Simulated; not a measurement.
# The (100) face of CsCl-type ScCd (slab Sc2Cd3): surface electronic structure, part 3 of 3

How far below the vacuum do the levels of the (100) face of CsCl-type ScCd (slab Sc2Cd3) lie, and where along the normal do they sit? Spin–orbit coupling is left out of the bands unless a step names it.

DFT, PBEsol, plane-wave PAW, default files, scalar-relativistic.

So far, work function, upper face (eV): step 2 (relaxing the atoms) 4.13; step 3 (bands by layer) 4.14.

### Step 4. Density and potential on the grid

The density, the localisation function and the potential are written on the grid, to look at the bonding.

input.yaml

```yaml
crystal:
  lattice:
    - [3.52625559, 0.0, 0.0]
    - [0.0, 3.52625559, 0.0]
    - [0.0, 0.0, 21.05251118]
  atoms:
    - { symbol: Cd, position: [1.0, 1.0, 0.6646424439] }
    - { symbol: Sc, position: [0.5, 0.5, 0.5840826708] }
    - { symbol: Cd, position: [1.0, 1.0, 0.5] }
    - { symbol: Sc, position: [0.5, 0.5, 0.4159173292] }
    - { symbol: Cd, position: [1.0, 1.0, 0.3353575561] }
kpoints:
  mp_grid: { grid: [10, 10, 1] }
scf:
  occupations: { method: fermi_dirac, width: 0.05 }
  n_extra_bands: 8
hamiltonian:
  xc: pbesol
  pseudopotentials: { kind: paw }
output:
  forces: true
  write_density: true
  write_potential: true
  elf: true
  volumetric_format: npy
```

The run is started by

```bash
$ dft run input.yaml --threads 4 --pin off --max-ram 8192MiB --backend cpu --events-out ev --progress --plain --runs-dir out
```

Numbers of over 12 decimals in the logs are rounded to 6 here.

Output:

```text
[...]
Crystal: 5 atoms, lattice volume = 261.777 Å³
Basis set: ecut = 420 eV, 5099 PW (Γ), exchange–correlation on 48×48×288 points (8 copies of the dense FFT grid, shifted against one another)
Bands: 49, of which v1, the nominal top of the filled ones, is band 41 counted from 1 (40 counted from 0)
Symmetry: 16 space group operations
[...]
k-points: 21 of 100
[...]
SCF iter   1: F=—  HF=-28774.719439 eV  |F-HF|=—  |Δ(HF+E_count)|=         —  Δρ=4.05e-3  dr2=4.77e-2  ethr=1.77e-3  ⟨swp⟩=8.3  Hψ=4035  notcnv=0
[...]
SCF iter   9: F=-28774.706467 eV  HF=-28774.706467 eV  |F-HF|=2.42e-8  |Δ(HF+E_count)|=   2.94e-8  Δρ=1.82e-6  dr2=1.53e-8  ethr=1.22e-10  ⟨swp⟩=13.1  Hψ=6973  notcnv=0
SCF 1 converged in 9 iterations: F = -28774.706467 eV  dr2 = 1.53e-8
[...]
SCF converged after 9 iterations
Free energy (F): -28774.706467 eV
[...]
Internal energy: -28774.646513 eV  (E = F + TS)
E sigma→0 (E₀):  -28774.676490 eV
Entropy (-TS):   -0.059954 eV (-11.991 meV/atom)
Fermi energy:    2.935004 eV
[...]
--- Forces (eV/Å), atoms counted from 1 ---
  atom   1  Cd     0.00000000     0.00000000    -0.01023122
  atom   2  Sc     0.00000000     0.00000000     0.10005051
  atom   3  Cd     0.00000000     0.00000000     0.00000000
  atom   4  Sc     0.00000000     0.00000000    -0.10005051
  atom   5  Cd     0.00000000     0.00000000     0.01023122
  max |Σ_I F_I| component: 1.91e-17 eV/Å
--- Band table (eV; the first three rows and the last of 21) ---
  k-point 0: bands = [... 37 lower, -1.1935, 1.1113, 2.6631, 3.1124, 3.1152, 4.2401, 4.2401, 4.9462, ... 4 higher]
  k-point 1: bands = [... 37 lower, -1.1179, 1.2385, 2.7276, 3.0930, 3.1606, 4.0710, 4.3000, 4.6909, ... 4 higher]
  k-point 2: bands = [... 37 lower, -0.8867, 1.6056, 2.8317, 2.9313, 3.2040, 3.7367, 4.2611, 4.4408, ... 4 higher]
  k-point 20: bands = [... 37 lower, 1.7163, 1.7163, 2.7792, 2.7792, 2.9565, 2.9565, 3.8280, 4.0530, ... 4 higher]
```

Wall time 3.8 s (4 threads of Intel Xeon at 2.60GHz (Ice Lake), shared host); peak memory 0.82 GiB.

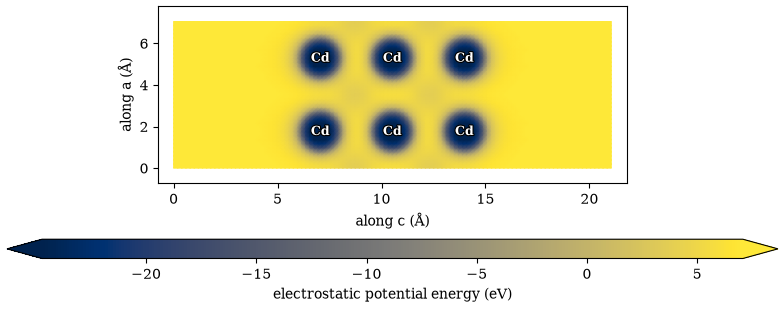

Electrostatic potential energy in the ca plane at fractional y = 0.000, with atoms of Cd within 0.2 Å of it. With pseudopotentials it is smooth inside the atoms' cores, unlike the true potential. The map starts off the cell's origin, so that atoms lie inside it.

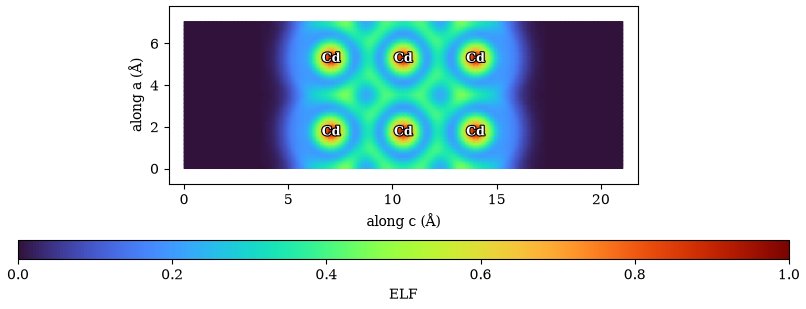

ELF in the ca plane at fractional y = 0.000, with atoms of Cd within 0.2 Å of it. It is the smooth field of the valence electrons, not physical close to the nuclei. The map starts off the cell's origin, so that atoms lie inside it.

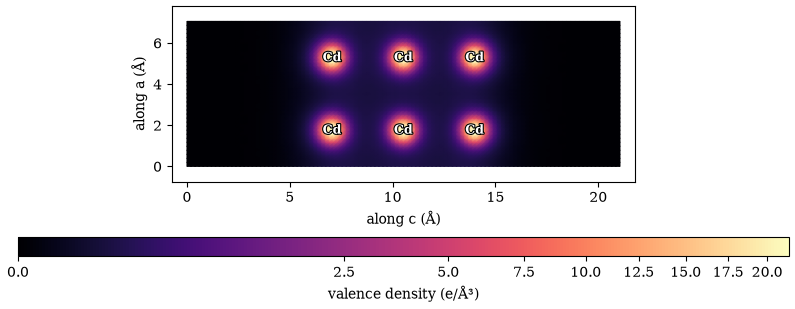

Valence density in the ca plane at fractional y = 0.000, with atoms of Cd within 0.2 Å of it. It is the smooth field of the valence electrons, not physical close to the nuclei. The map starts off the cell's origin, so that atoms lie inside it. The colour scale is stretched toward low values.

### Step 5. Maps in the surface zone

Analysers record intensity over the zone at fixed energy, so the same weights are taken on a square grid of wave vectors.

input.yaml, the sections that differ from step 4:

```yaml
scf:
  occupations: { method: fermi_dirac, width: 0.05 }
  n_extra_bands: 9
output:
  forces: true
  write_potential: true
  volumetric_format: []
  eigenstates:
    kpoints:
      - [0.3798508, 0.3798508, 0.0]
      - [0.4315299, 0.3798508, 0.0]
      - [0.483209, 0.3798508, 0.0]
      - [-0.4651119, 0.3798508, 0.0]
      - [-0.4134328, 0.3798508, 0.0]
      - [-0.3617537, 0.3798508, 0.0]
      # [... 83 more points ...]
      - [0.0, -0.0516791, 0.0]
      - [0.0, 0.0, 0.0]
    e_range: [-3.0, 1.5]
    unfold:
      supercell_matrix: [[1, 0, 0], [0, 1, 0], [0, 0, 1]]
      layers:
        axis: 3
        edges: [0.145357, 0.436938, 0.437038, 0.562962, 0.563062, 0.854643]
# crystal, kpoints, hamiltonian: as in step 4
```

Output:

```text
[...]
Crystal: 5 atoms, lattice volume = 261.777 Å³
Basis set: ecut = 420 eV, 5099 PW (Γ), exchange–correlation on 48×48×288 points (8 copies of the dense FFT grid, shifted against one another)
Bands: 50, of which v1, the nominal top of the filled ones, is band 41 counted from 1 (40 counted from 0)
Symmetry: 16 space group operations
[...]
k-points: 21 of 100
[...]
SCF iter   1: F=—  HF=-28774.720700 eV  |F-HF|=—  |Δ(HF+E_count)|=         —  Δρ=4.03e-3  dr2=4.89e-2  ethr=1.77e-3  ⟨swp⟩=7.9  Hψ=3982  notcnv=0  defer=2
[...]
SCF iter   9: F=-28774.706467 eV  HF=-28774.706467 eV  |F-HF|=1.59e-8  |Δ(HF+E_count)|=   7.87e-8  Δρ=1.80e-6  dr2=1.30e-8  ethr=1.22e-10  ⟨swp⟩=14.9  Hψ=7111  notcnv=0
SCF 1 converged in 9 iterations: F = -28774.706467 eV  dr2 = 1.30e-8
[...]
SCF converged after 9 iterations
Free energy (F): -28774.706467 eV
[...]
Internal energy: -28774.646512 eV  (E = F + TS)
E sigma→0 (E₀):  -28774.676490 eV
Entropy (-TS):   -0.059954 eV (-11.991 meV/atom)
Fermi energy:    2.934989 eV
[...]
--- Forces (eV/Å), atoms counted from 1 ---
  atom   1  Cd     0.00000000     0.00000000    -0.01023557
  atom   2  Sc    -0.00000000     0.00000000     0.10004830
  atom   3  Cd     0.00000000     0.00000000     0.00000000
  atom   4  Sc     0.00000000     0.00000000    -0.10004830
  atom   5  Cd     0.00000000     0.00000000     0.01023557
  max |Σ_I F_I| component: 3.47e-18 eV/Å
--- Band table (eV; the first three rows and the last of 21) ---
  k-point 0: bands = [... 37 lower, -1.1935, 1.1113, 2.6630, 3.1124, 3.1151, 4.2401, 4.2401, 4.9462, ... 5 higher]
  k-point 1: bands = [... 37 lower, -1.1179, 1.2385, 2.7276, 3.0930, 3.1606, 4.0710, 4.3000, 4.6908, ... 5 higher]
  k-point 2: bands = [... 37 lower, -0.8867, 1.6056, 2.8317, 2.9313, 3.2039, 3.7367, 4.2611, 4.4407, ... 5 higher]
  k-point 20: bands = [... 37 lower, 1.7163, 1.7163, 2.7792, 2.7792, 2.9565, 2.9565, 3.8280, 4.0530, ... 5 higher]
```

The job ended after 11 s (4 threads; peak memory 1 GiB).

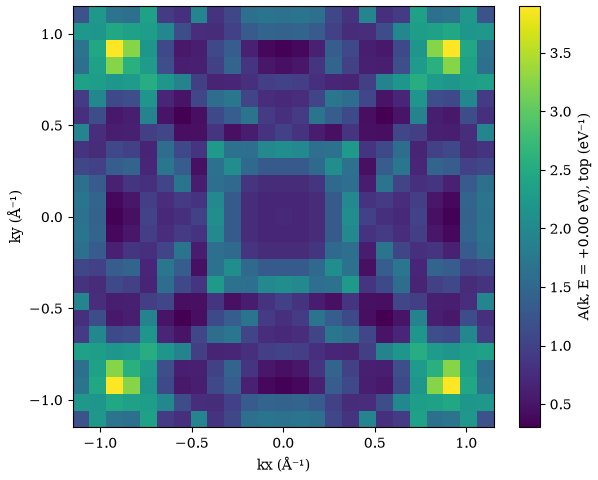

A(k, E = +0.00 eV), top over kx and ky. Zero: Fermi level; centre [0, 0, 0]; axes [1, 0, 0], [0, 1, 0].

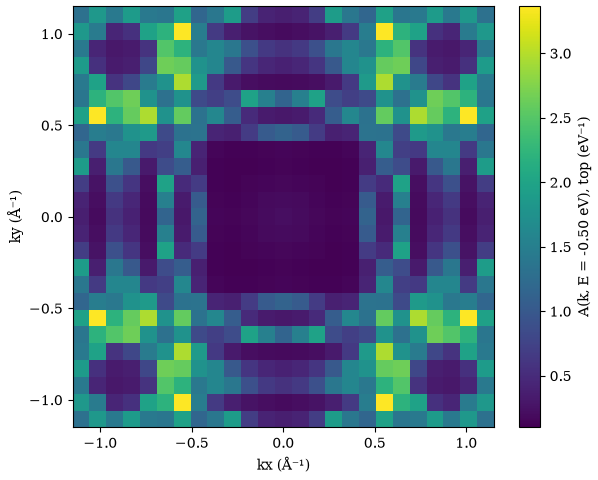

A(k, E = -0.50 eV), top over kx and ky. Zero: Fermi level; centre [0, 0, 0]; axes [1, 0, 0], [0, 1, 0].

In the map at +0.00 eV the intensity peaks 1.30 Å⁻¹ from the map's centre (the map runs past the first zone), and 44 % of the points pass 30 % of that peak; the grid step of 0.09 Å⁻¹ is coarse against sharp contours.

### Step 6. Outcome

| Item | Value |
| --- | --- |
| work function | 4.14 eV |
| states held at the top | -0.16 eV at M (47 % on each face) |
| Cd 4d centre of the filled part above −10 eV, from the plotted curve, layer 1 | -8.37 eV |
| Cd 4d centre of the filled part above −10 eV, from the plotted curve, layer 3 | -8.44 eV |

In words: The Fermi level of the (100) face of CsCl-type ScCd (slab Sc2Cd3) lies 4.14 eV below the vacuum. 1 level of weight over 0.3 between −3.0 and 2.1 eV at the labelled points keeps to the outer layers (over 36 % in the top region, under 6 % in the middle), as surface states do (in so thin a slab a quantum-well level with a node in the middle can look the same); it lies at -0.16 eV (M). At 21.2 eV the valence spectrum has its highest listed peaks within 10.8 eV at 0.3 eV (Sc 3d) and 8.4 eV (Cd 4d). At 1486.7 eV the valence spectrum has its highest listed peak within 13 eV at 8.4 eV (Cd 4d). The shell named is the one with most of the intensity, cross sections included, not always the one with most states there. In the main run, from 1486.7 eV towards hard X-rays the Cd 5s share grows by 13 points, as its cross section falls more slowly with photon energy than those of the shells it gains on. The structure comes from a computed Materials Project entry, not from a measurement. Semilocal functionals put filled localised shells such as Cd 4d too near the top of the filled states. Small or evenly spaced maxima in the DOS and spectra can be ripples of the k-mesh or the slab's few quantum-well levels. Spin–orbit coupling is left out, which matters for the heavy atoms here. The slab's own atoms span 6.9 Å, so bulk bands appear as a few quantum-well levels, and states of the two faces can mix.

[Logs are printed without paths, hosts, clocks, repeated set-up lines and the standing remarks that a program may print on its own settings, such as how far it seeks lower states.]

[Hosts, paths, dates, database ids (printed as entryN), source tags and the programs' standing remarks are cut or masked in the printed files.]

[Maps of the electrostatic potential energy from the program leave out the sawtooth potential of an applied field or a dipole correction, so their vacuum need not be flat; work functions include it.]
